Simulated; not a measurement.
## Bands, cutoff and cost in G0W0 for B2O3 (Cmc2_1)

How do accuracy and time trade against each other in G0W0 on B2O3 (Cmc2_1)?

Method: G0W0 on LDA, plane waves, PAW; PAW set soft_1.

**1. The starting structure**

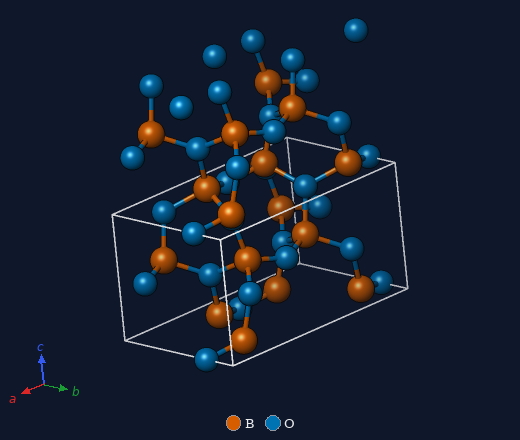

The cell as given, slightly off an axis (boron orange, oxygen blue). 1×1×2 cells are drawn. This picture shows the conventional cell, with its axes. Bonds to atoms that aren't drawn are left out. Some periodic images of atoms are drawn too.

The cell and positions are those that the Materials Project relaxed with its own functionals (PBE, PBE+U or r2SCAN), kept fixed.

**2. 67 empty bands, screening to 54 eV**

Now the one-shot GW correction: screening in the RPA, then the self-energy of the levels asked for. This step takes PAW set soft_1 files.

Input file input.yaml:

```yaml
crystal:
  lattice:
    - [3.9086529575, -2.3092248122, 0.0]
    - [3.9086529575, 2.3092248122, 0.0]
    - [0.0, 0.0, 4.1334285]
  atoms:
    - { symbol: B, position: [0.32444873, 0.00555993, 0.43220547] }
    - { symbol: B, position: [0.67555127, 0.99444007, 0.93220547] }
    - { symbol: B, position: [0.00555993, 0.32444873, 0.93220547] }
    - { symbol: B, position: [0.99444007, 0.67555127, 0.43220547] }
    - { symbol: O, position: [0.24511893, 0.75488107, 0.49981437] }
    - { symbol: O, position: [0.75488107, 0.24511893, 0.99981437] }
    - { symbol: O, position: [0.66052302, 0.92112219, 0.58158635] }
    - { symbol: O, position: [0.33947698, 0.07887781, 0.08158635] }
    - { symbol: O, position: [0.92112219, 0.66052302, 0.08158635] }
    - { symbol: O, position: [0.07887781, 0.33947698, 0.58158635] }
kpoints:
  mp_grid: { grid: [6, 6, 6] }
hamiltonian:
  xc: lda
  pseudopotentials: { kind: paw, paw: { folder: soft_1 }, xc_functional: pbe }
scf:
  occupations: { method: fixed }
gw:
  n_empty_bands: 67
  ecut_chi: 54
  qp_bands: [v3, c3]
  qp_kpoints: band_edges
  screening: { model: contour_deformation }
```

The run is started by

```console
> dft run input.yaml --threads 3 --pin off --max-ram 92160MiB --backend cuda --events-out ev --progress --plain --runs-dir out --devices 1 --max-vram 13GiB
```

Numbers of over 12 decimals in the logs are rounded to 6 here.

The program printed:

```text
GPUs: using 1 of 1 available (devices: 1).
Engine: dft, x86_64-unknown-linux-gnu
Pseudopotentials: kind: paw
Pseudopotential: B, paw, valence charge 3, recommended cutoff 420 eV (normal), soft_1/B.paw
Pseudopotential: O, paw, valence charge 6, recommended cutoff 420 eV (normal), soft_1/O.paw
Functional definition: SPW92
  exchange = slater_x
  correlation = pw_c
device memory: the entry about to start is reckoned to put 1.9 GiB on a device that reports 33.3 GiB free (of which the cap on the GPU budget leaves the run 13.0 GiB)
GPU FFT provider: cuFFT
GPU libraries: cuBLAS 13.8.2, cuFFT 12.4.0, cuSOLVER 12.3.4
Crystal: 10 atoms, lattice volume = 74.616 Å³
Basis set: ecut = 420 eV, 1459 PW (Γ)
Bands: 34, of which v1, the nominal top of the filled ones, is band 24 counted from 1 (23 counted from 0)
Symmetry: 4 space group operations
Space group: Cmc21 (ITA 36), of the structure as read, at distance tolerance 4.2e-5 Å
k-points: 52 of 216 (time reversal used)
Non-local potential: B, projectors of the file, l = 0: 2, l = 1: 2, l = 2: 1
Non-local potential: O, projectors of the file, l = 0: 2, l = 1: 2, l = 2: 1
PAW form: soft (Blöchl's): semilocal exchange-correlation on the pseudo side does not see the compensation charge
PAW frozen core: B, regenerated for the run's functional, and the local potential with it (the file was generated under x = pbe(κ = 0.804, μ = 0.219515), c = pbe(β = 0.066725))
PAW frozen core: O, regenerated for the run's functional, and the local potential with it (the file was generated under x = pbe(κ = 0.804, μ = 0.219515), c = pbe(β = 0.066725))
PAW one-centre angular grid: B, 110 points (default); XC on 64 Gauss nodes
PAW one-centre angular grid: O, 110 points (default); XC on 64 Gauss nodes
Initial density: superposition of atomic densities (chi_scale 0.1, normalization cell, long waves kept (reshape's long-wave potential 0.03 eV rms))
Initial wavefunctions: pseudopotential atomic-orbital guess
GPU buffer pool allocated for 30720 grid points (all kernels)
GPU transforms: local potential and band sums: pruned to the plane-wave sphere, on 32×32×27
Functional: x = slater, c = lda
SCF iter   1: F=—  HF=-3943.493559 eV  |F-HF|=—  |Δ(HF+E_count)|=         —  Δρ=1.30e-1  dr2=9.48e0  ethr=3.10e-3  ⟨swp⟩=5.1  Hψ=6712  notcnv=0  defer=376
preconditioner: auto → Resta (q_TF=auto, 2.535 Å⁻¹)  ε∞=3.2  [insulator: Δε(μ)=9.662 eV  Ē_g=20.026 eV  n_scr=20 (ndim 8)  ℏωp=29.8 eV  f_vac=0.007  ε∞_Penn≈3.2]
SCF iter   2: F=—  HF=-3940.848971 eV  |F-HF|=—  |Δ(HF+E_count)|=    2.64e0  Δρ=4.76e-2  dr2=9.08e-1  ethr=3.10e-3  ⟨swp⟩=2.3  Hψ=3819  notcnv=0  defer=376
SCF iter   3: F=—  HF=-3940.616231 eV  |F-HF|=—  |Δ(HF+E_count)|=   2.33e-1  Δρ=2.04e-2  dr2=2.00e-1  ethr=1.89e-3  ⟨swp⟩=2.0  Hψ=2286  notcnv=0  defer=410
SCF iter   4: F=—  HF=-3940.559469 eV  |F-HF|=—  |Δ(HF+E_count)|=   5.68e-2  Δρ=2.81e-3  dr2=3.02e-3  ethr=4.18e-4  ⟨swp⟩=2.7  Hψ=2869  notcnv=0  defer=413
SCF iter   5: F=—  HF=-3940.559813 eV  |F-HF|=—  |Δ(HF+E_count)|=   3.44e-4  Δρ=1.23e-3  dr2=5.95e-4  ethr=6.29e-6  ⟨swp⟩=2.2  Hψ=3119  notcnv=0  defer=416
SCF iter   6: F=—  HF=-3940.559856 eV  |F-HF|=—  |Δ(HF+E_count)|=   4.29e-5  Δρ=1.77e-4  dr2=2.06e-5  ethr=1.24e-6  ⟨swp⟩=2.1  Hψ=2573  notcnv=0  defer=414
SCF iter   7: F=—  HF=-3940.559864 eV  |F-HF|=—  |Δ(HF+E_count)|=   7.90e-6  Δρ=2.88e-5  dr2=6.65e-7  ethr=4.29e-8  ⟨swp⟩=2.5  Hψ=2845  notcnv=0  defer=258
SCF iter   8: F=-3940.559864 eV  HF=-3940.559864 eV  |F-HF|=1.70e-9  |Δ(HF+E_count)|=   3.36e-7  Δρ=5.52e-6  dr2=2.04e-8  ethr=2.08e-10  ⟨swp⟩=10.6  Hψ=7135  notcnv=0
SCF 1 converged in 8 iterations: F = -3940.559864 eV  dr2 = 2.04e-8
  greatest PAW one-centre occupation: 0.855 electrons in one spin orbital (limit 2), on the O atom at site 5 (counted from 0), in its partial waves of l = 0
device memory: the entry about to start is reckoned to put 2.0 GiB (of the 2.2 GiB reckoned in all, the device holds 0.2 GiB already) on a device that reports 33.1 GiB free (of which the cap on the GPU budget leaves the run 12.8 GiB)
NSCF: frozen V_eff on 52 k-points, pencils in batches of 32, up to order 136
the band table was solved once the SCF had ended and its energy, with any forces and stress, was formed, with the checks that follow a solve (7274 applications of the Hamiltonian). They found nothing against the state; the energy, forces and stress were not computed again (output.eigenvalues in the input reference)
device memory: the entry about to start is reckoned to put 2.4 GiB on a device that reports 33.3 GiB free (of which the cap on the GPU budget leaves the run 13.0 GiB)
NSCF: frozen V_eff on 52 k-points
G₀W₀ screening: q 1/52
[... further progress lines ...]
device memory: the entry about to start is reckoned to put 0.4 GiB on a device that reports 29.7 GiB free (of which the cap on the GPU budget leaves the run 13.0 GiB)
NSCF: frozen V_eff on 1 k-points
device memory: the entry about to start is reckoned to put 0.4 GiB on a device that reports 29.0 GiB free (of which the cap on the GPU budget leaves the run 13.0 GiB)
NSCF: frozen V_eff on 1 k-points
SCF converged after 8 iterations
Free energy (F): -3940.559864 eV
Harris-Foulkes:  -3940.559864 eV  (|F-HF|=1.70e-9)
Internal energy: -3940.559864 eV  (E = F + TS)
E sigma→0 (E₀):  -3940.559864 eV
Fermi energy:    5.576139 eV
--- Per-component energies (eV) ---
  E_band       = -121.886817
  E_kinetic    = 1219.435573
  E_local      = -2405.197335  (includes V_loc(G=0)·N_el)
  E_nonlocal   = 363.162775
  E_hartree    = 841.541277
  E_xc         = -550.738677
  E_vxc        = -694.503096  (∫ρ·V_xc dr)
  E_paw        = -1206.389635  (= ΣΔE_a)
  E_vpaw       = -287.873285  (= ΣTr[D̂ρ^β])
  E_aug_tail   = 0.005058  (compensation charges beyond the density's cutoff)
  E_ewald      = -2203.143767
  E_core_change = 0.764866  (= ΣΔE_core)
  E_smearing   = -0.000000  (= −TS)
  E_closure    = -0.000000  (closes the sum)
  Σ components = -3940.559864   (vs F -3940.559864, Δ=0.00e0)
--- Band table (eV; the first three rows and the last of 52) ---
  k-point 0: bands = [... 20 lower, 4.1366, 4.9244, 5.2559, 5.2843, 13.9641, 14.5255, 15.0457, 15.8887, ... 6 higher]
  k-point 1: bands = [... 20 lower, 4.4982, 4.5963, 5.2742, 5.3707, 14.4204, 14.7654, 15.2256, 15.7335, ... 6 higher]
  k-point 2: bands = [... 20 lower, 4.5565, 4.8273, 5.3336, 5.5375, 14.8512, 14.8831, 15.3682, 15.4247, ... 6 higher]
  k-point 51: bands = [... 20 lower, 4.2808, 4.2808, 5.0317, 5.0317, 14.7992, 14.7992, 15.0182, 15.0182, ... 6 higher]
--- G₀W₀: contour deformation, 5 samples at zero and on the imaginary axis and 2 off it, 216 q-points, 67 empty bands' worth ---
  eigenvalues of the whole cell's RPA ε∞ on this k-mesh (on a slab, of 1 + 4πα/V) = 2.9111, 2.9598, 3.0563; static W/v taken at q = 0 is 0.336087
  bands read: the sum over 91 bands ends inside a degenerate multiplet in 13 slots, whose members it reads at an even weight; the widest, k=3: bands 91 to 92 (counted from 1) at 1/2 each
  gw.qp_kpoints: band_edges: 52 of 52 stored k-points solved, in 1 pass; an edge of the gap read off the rows below is read off those points alone
    ik  band        ε_KS         Σx   Σc(E_QP)       V_xc       Z   E_QP_lin       E_QP  E_QP is
     0    22      4.9244   -26.8572     4.6488   -21.2620  0.8265     3.9724     3.9780  root
     0    23      5.2559   -26.9106     4.8557   -20.9571  0.8237     4.1500     4.1581  root
     0    24      5.2843   -26.9715     4.6537   -21.3423  0.8243     4.3027     4.3089  root
     0    25     13.9641    -8.5874    -4.0008   -14.2730  0.8686    15.6621    15.6490  root
     0    26     14.5255    -7.4730    -4.2263   -14.1705  0.8606    17.0277    16.9967  root
     0    27     15.0457    -7.0227    -4.2969   -13.6961  0.8626    17.4511    17.4222  root
     1    22      4.5963   -26.0074     4.6087   -20.3370  0.8238     3.5269     3.5346  root
     1    23      5.2742   -26.9725     4.6837   -21.2903  0.8240     4.2692     4.2757  root
     1    24      5.3707   -27.1921     4.8908   -21.2165  0.8238     4.2780     4.2858  root
     1    25     14.4204    -8.8079    -3.9784   -14.5490  0.8667    16.1977    16.1830  root
     1    26     14.7654    -7.5401    -4.2604   -14.2680  0.8602    17.2643    17.2329  root
     1    27     15.2256    -7.5678    -4.4170   -14.4430  0.8589    17.7163    17.6839  root
     2    22      4.8273   -26.9500     4.7375   -21.2328  0.8250     3.8413     3.8476  root
     2    23      5.3336   -27.1559     4.8024   -21.3008  0.8235     4.2736     4.2809  root
     2    24      5.5375   -27.4962     4.8913   -21.5680  0.8243     4.4937     4.5007  root
     2    25     14.8512    -8.9224    -4.5330   -15.9602  0.8559    17.3897    17.3560  root
     2    26     14.8831    -8.7433    -4.5473   -15.7893  0.8555    17.4157    17.3818  root
     2    27     15.3682    -7.7810    -4.3696   -14.6239  0.8588    17.8744    17.8415  root
     3    22      4.7384   -26.5527     4.6843   -20.8543  0.8243     3.7174     3.7243  root
     3    23      5.5294   -27.5223     4.8738   -21.6221  0.8242     4.4961     4.5029  root
     3    24      5.5294   -27.5223     4.8738   -21.6221  0.8242     4.4961     4.5029  root
     3    25     14.4113    -8.8095    -4.4809   -15.7070  0.8579    16.8581    16.8278  root
     3    26     14.4113    -8.8095    -4.4809   -15.7070  0.8579    16.8581    16.8278  root
     3    27     16.0393    -9.4591    -4.5466   -16.4820  0.8528    18.5508    18.5155  root
[...]
50    26     14.7836    -8.7686    -4.4398   -15.8015  0.8571    17.4121    17.3767  root
    50    27     15.3018    -8.9301    -4.3873   -15.7852  0.8565    17.8023    17.7696  root
    51    22      4.2808   -27.2825     5.0033   -21.2106  0.8247     3.2049     3.2122  root
    51    23      5.0317   -26.7264     4.7830   -20.8554  0.8219     3.9355     3.9436  root
    51    24      5.0317   -26.7264     4.7830   -20.8554  0.8219     3.9355     3.9436  root
    51    25     14.7992    -8.7629    -4.3728   -15.7171  0.8578    17.4153    17.3806  root
    51    26     14.7992    -8.7629    -4.3728   -15.7171  0.8578    17.4153    17.3806  root
    51    27     15.0182    -9.2997    -4.3594   -16.1318  0.8557    17.5233    17.4909  root
```

Run time: 75 s. Hardware: 1 × NVIDIA H100 80GB HBM3 (shared by 6 runs) with 3 threads of AMD EPYC 7R13 (Zen 3), shared host; peak memory 1.2 GiB; 2.2 min of CPU time.

Numbers from this step:

```yaml
bands_summed: 91
rpa_eps_infinity_on_this_mesh_eigenvalues: 2.911, 2.960, 3.056
plane_waves_in_the_screening_matrix: 71
q_points_in_the_mesh: 216
g0w0_gap_on_the_mesh: 11.08 eV
k_of_the_valence_top: 0.1667, -0.1667, 0.3333
k_of_the_conduction_bottom: 0, 0, 0
starting_gap_on_the_mesh: 8.388 eV
z_at_the_valence_top: 0.8242
z_at_the_conduction_bottom: 0.8686
least_direct_g0w0_gap_on_the_computed_points: 11.34 eV
```

The gap on the mesh goes from 8.39 eV to 11.08 eV, a correction of +2.69 eV. Between the two edge states, bare exchange in place of the xc potential would open the gap by 11.53 eV, and correlation takes back 8.84 eV.

**3. 190 empty bands, screening to 108 eV**

Another rung: the empty bands reach about as high as the screening cutoff, so the two stay in balance.

input.yaml: that of step 2 with these lines changed.

```diff
@@ -24,4 +24,4 @@
 gw:
-  n_empty_bands: 67
-  ecut_chi: 54
+  n_empty_bands: 190
+  ecut_chi: 108
   qp_bands: [v3, c3]
```

The program printed:

```text
GPUs: using 1 of 1 available (devices: 1).
[...]
GPU FFT provider: cuFFT
GPU libraries: cuBLAS 13.8.2, cuFFT 12.4.0, cuSOLVER 12.3.4
Crystal: 10 atoms, lattice volume = 74.616 Å³
Basis set: ecut = 420 eV, 1459 PW (Γ)
Bands: 34, of which v1, the nominal top of the filled ones, is band 24 counted from 1 (23 counted from 0)
Symmetry: 4 space group operations
[...]
k-points: 52 of 216 (time reversal used)
[...]
GPU buffer pool allocated for 30720 grid points (all kernels)
[...]
SCF iter   1: F=—  HF=-3943.493559 eV  |F-HF|=—  |Δ(HF+E_count)|=         —  Δρ=1.30e-1  dr2=9.48e0  ethr=3.10e-3  ⟨swp⟩=5.1  Hψ=6712  notcnv=0  defer=376
[...]
SCF iter   8: F=-3940.559864 eV  HF=-3940.559864 eV  |F-HF|=1.70e-9  |Δ(HF+E_count)|=   3.36e-7  Δρ=5.52e-6  dr2=2.04e-8  ethr=2.08e-10  ⟨swp⟩=10.6  Hψ=7135  notcnv=0
SCF 1 converged in 8 iterations: F = -3940.559864 eV  dr2 = 2.04e-8
[...]
NSCF: frozen V_eff on 52 k-points, pencils in batches of 32, up to order 136
[...]
NSCF: frozen V_eff on 52 k-points
G₀W₀ screening: q 1/52
[... further progress lines ...]
[...]
SCF converged after 8 iterations
Free energy (F): -3940.559864 eV
[...]
Internal energy: -3940.559864 eV  (E = F + TS)
E sigma→0 (E₀):  -3940.559864 eV
Fermi energy:    5.576139 eV
[...]
--- Band table (eV; the first three rows and the last of 52) ---
  k-point 0: bands = [... 20 lower, 4.1366, 4.9244, 5.2559, 5.2843, 13.9641, 14.5255, 15.0457, 15.8887, ... 6 higher]
  k-point 1: bands = [... 20 lower, 4.4982, 4.5963, 5.2742, 5.3707, 14.4204, 14.7654, 15.2256, 15.7335, ... 6 higher]
  k-point 2: bands = [... 20 lower, 4.5565, 4.8273, 5.3336, 5.5375, 14.8512, 14.8831, 15.3682, 15.4247, ... 6 higher]
  k-point 51: bands = [... 20 lower, 4.2808, 4.2808, 5.0317, 5.0317, 14.7992, 14.7992, 15.0182, 15.0182, ... 6 higher]
[...]
0    22      4.9244   -26.8572     4.4253   -21.2620  0.8170     3.7461     3.7546  root
     0    23      5.2559   -26.9106     4.6590   -20.9571  0.8144     3.9504     3.9614  root
     0    24      5.2843   -26.9715     4.4284   -21.3423  0.8146     4.0743     4.0836  root
     0    25     13.9641    -8.5874    -4.1989   -14.2730  0.8632    15.4606    15.4508  root
     0    26     14.5255    -7.4730    -4.6663   -14.1705  0.8548    16.5771    16.5568  root
     0    27     15.0457    -7.0227    -4.7362   -13.6961  0.8572    17.0015    16.9828  root
     1    22      4.5963   -26.0074     4.3923   -20.3370  0.8151     3.3072     3.3182  root
     1    23      5.2742   -26.9725     4.4626   -21.2903  0.8143     4.0449     4.0546  root
[...]
51    24      5.0317   -26.7264     4.5835   -20.8554  0.8127     3.7329     3.7441  root
    51    25     14.7992    -8.7629    -4.8356   -15.7171  0.8511    16.9404    16.9178  root
    51    26     14.7992    -8.7629    -4.8356   -15.7171  0.8511    16.9404    16.9178  root
    51    27     15.0182    -9.2997    -4.7885   -16.1318  0.8487    17.0832    17.0618  root
```

It took 91 s on 1 × NVIDIA H100 80GB HBM3 (shared by 6 runs) with 3 threads; peak memory 1.7 GiB.

This step gave:

| Property | Result |
| --- | --- |
| bands summed | 214 |
| RPA ε∞ on this mesh (eigenvalues) | 2.910, 2.954, 3.056 |
| plane waves in the screening matrix | 191 |
| q-points in the mesh | 216 |
| G0W0 gap on the mesh | 11.09 eV |
| k of the valence top | 0.1667, -0.1667, 0.3333 |
| k of the conduction bottom | 0, 0, 0 |
| starting gap on the mesh | 8.388 eV |
| Z at the valence top | 0.8142 |
| Z at the conduction bottom | 0.8632 |
| least direct G0W0 gap on the computed points | 11.37 eV |

Against the run with 6×6×6 mesh, 67 empty bands, screening to 54 eV, PAW set soft_1 files, the gap moves by +0.006 eV.

**4. 409 empty bands, screening to 180 eV**

input.yaml: that of step 3 with these lines changed.

```diff
@@ -24,4 +24,4 @@
 gw:
-  n_empty_bands: 190
-  ecut_chi: 108
+  n_empty_bands: 409
+  ecut_chi: 180.0
   qp_bands: [v3, c3]
```

The program printed:

```text
GPUs: using 1 of 1 available (devices: 1).
[...]
GPU FFT provider: cuFFT
GPU libraries: cuBLAS 13.8.2, cuFFT 12.4.0, cuSOLVER 12.3.4
Crystal: 10 atoms, lattice volume = 74.616 Å³
Basis set: ecut = 420 eV, 1459 PW (Γ)
Bands: 34, of which v1, the nominal top of the filled ones, is band 24 counted from 1 (23 counted from 0)
Symmetry: 4 space group operations
[...]
k-points: 52 of 216 (time reversal used)
[...]
1    23      5.2742   -26.9725     4.1759   -21.2903  0.8105     3.7529     3.7680  root
[...]
51    24      5.0317   -26.7264     4.3145   -20.8554  0.8089     3.4584     3.4751  root
    51    25     14.7992    -8.7629    -5.0351   -15.7171  0.8491    16.7365    16.7183  root
    51    26     14.7992    -8.7629    -5.0351   -15.7171  0.8491    16.7365    16.7183  root
    51    27     15.0182    -9.2997    -4.9850   -16.1318  0.8466    16.8824    16.8653  root
[key lines of the parts left out:]
SCF converged after 8 iterations
Free energy (F): -3940.559864 eV
Fermi energy:    5.576139 eV
```

The job ended after 4.9 min (1 × NVIDIA H100 80GB HBM3 (shared by 6 runs) with 3 threads; peak memory 3.1 GiB; 9 min of CPU time).

This step gave:

| Item | Value |
| --- | --- |
| bands summed | 433 |
| RPA ε∞ on this mesh (eigenvalues) | 2.867, 2.912, 3.018 |
| plane waves in the screening matrix | 405 |
| G0W0 gap on the mesh | 11.27 eV |
| k of the valence top | 0.1667, -0.1667, 0.3333 |
| k of the conduction bottom | 0, 0, 0 |
| starting gap on the mesh | 8.388 eV |
| least direct G0W0 gap on the computed points | 11.55 eV |

Against the run with 6×6×6 mesh, 190 empty bands, screening to 108 eV, PAW set soft_1 files, the gap moves by +0.19 eV.

(Continued in part 2 of 2.)

[Paths, hosts, dates, memory and timing lines, banners, echoed tables and standing remarks are left out of the program output.]

[Logs are printed without paths, hosts, clocks, repeated set-up lines and the standing remarks that a program may print on its own settings, such as how far it seeks lower states.]

[Runs of the session that timed out or met a known fault of the program may be left out.]

[Cells called generated may have been cut or substituted from an entry of the Crystallography Open Database or the Materials Project.]

[Hosts, paths, dates, database ids (printed as entryN), source tags and the programs' standing remarks are cut or masked in the printed files.]
